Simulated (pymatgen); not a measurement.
# CrO₂: X-ray powder diffraction

CrO₂ is tetragonal, space group P4₂/mnm (No. 136). What is shown is a simulation from the crystal structure: Co Kα₁ radiation (1.7890 Å), from 5° to 95°, kinematic theory, B factors of 1.0 to 1.4 Å². Lines under 1 % of the strongest are left out.

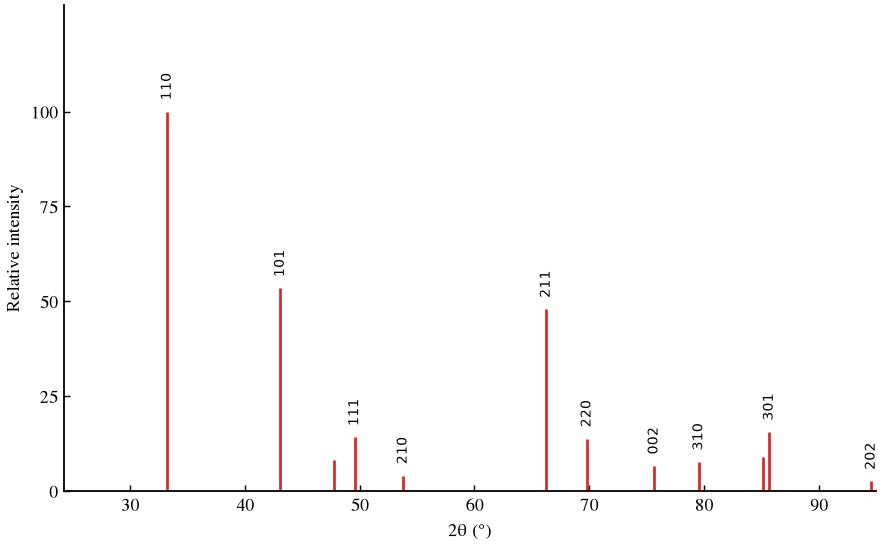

## Questions

1. What d belongs to the highest line, at 2θ = 33.25°?
2. Where would the line at 43.11° stand with Cr Kα radiation (2.291 Å)?
3. (110) stands at 33.25° and (002) at 75.66°. What are a and c of this tetragonal cell?
4. How many lines reach a fifth of the strongest?

## Answers

1. d = λ / (2 sin θ) = 1.7890 / (2 × sin 16.625°) = 3.126 Å; the planes are (110).
2. The spacing stays at 2.435 Å, so sin θ = 2.291 / (2 × 2.435) = 0.4704 and 2θ = 56.1°.
3. (110) gives a = d√(h² + k²) = 3.126 × 1.414 = 4.42 Å; (002) gives c = 2d = 2 × 1.458 = 2.92 Å.
4. Three: at 33.3°, 43.1° and 66.3°.

Measured cost: 2.7 s on 1 thread of Arm Neoverse N1, shared host (pymatgen, X-ray powder pattern, CrO2).
